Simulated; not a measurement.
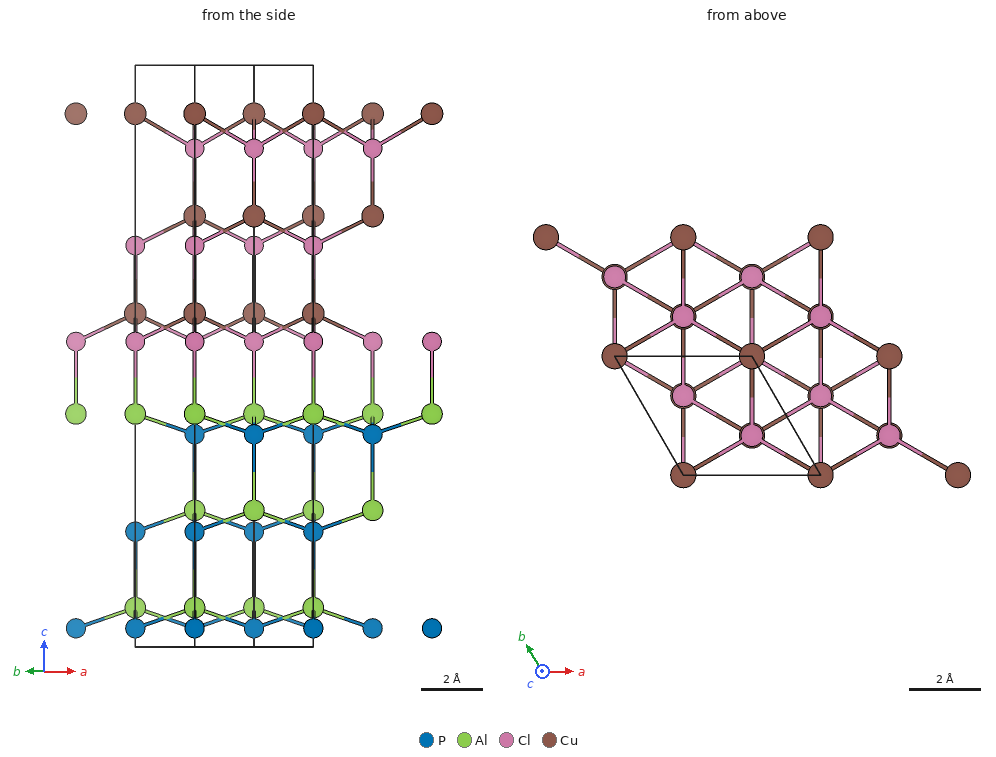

A ball-and-stick picture of a periodic stack of two materials, seen from the side and from above; the box is the simulation cell in a reduced setting, and 2×2 cells are drawn in the plane (a layer on the cell's face shows at both ends).

Question: Which crystals and which planes make up the interface?

Answer: AlP (1 1 1) (F-43m, 6 atoms) and CuCl (1 1 1) (F-43m, 6 atoms).

Question: Give the in-plane cell and the period of the stack.

Answer: The in-plane vectors are 3.89 and 3.89 Å long, those of AlP, to which CuCl is strained; the stack repeats after 19.1 Å.

The atoms and the stacking vector were relaxed with DFT PBE, scalar-relativistic, plane waves, PAW, the in-plane cell held. The two parents, named as they started, are listed structures, not always the stable forms, and thin layers can change their stacking on relaxation.

Cost: the PBE cell relaxation behind this (12 atoms in its input) took 13 min of wall time on one thread of Arm Neoverse V1, with a peak memory of 0.83 GiB. The host was shared, so the time is rough. The program was a development build.
